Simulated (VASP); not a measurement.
# Spin-resolved density of states of Mn₃Sn

Mn₃Sn (space group P6₃/mmc, No. 194), a = 5.357 Å and c = 4.240 Å. Calculated in VASP with the PBEsol functional (9 × 9 × 9 k-points). Moments: Mn 1.7 μB, all in one direction. Other orders can lie lower. The curves are smoothed (Gaussian, σ = 0.1 eV). Projections count the spheres around the atoms.

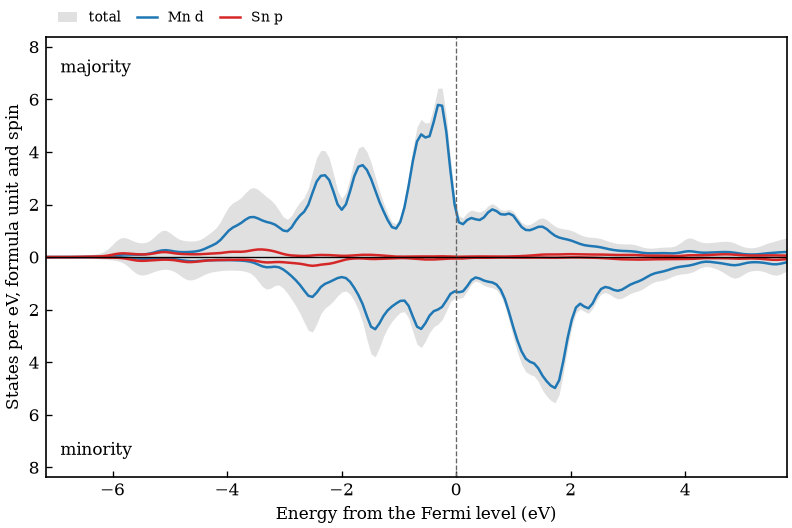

Filled majority states outnumber filled minority ones by 5.02 per formula unit: that is the net spin moment in μB. At the Fermi level the two spins have 1.2 (majority) and 0.88 (minority) states per eV and formula unit. Averaged over filled and empty states, the Mn d states of the two spins are centred at −0.9 and 0.5 eV, an exchange splitting of 1.4 eV.

Spin–orbit coupling is left out; with Sn it would split and shift some states. The cell's volume is 16 % below the measured one.

Run time: 92 s on 4 MPI ranks of Intel Xeon 6975P-C (Granite Rapids), shared host (VASP, SCF and DOS, PBEsol, spin-polarised, Mn3Sn, 8 atoms, k-mesh 9×9×9, cutoff 400 eV).
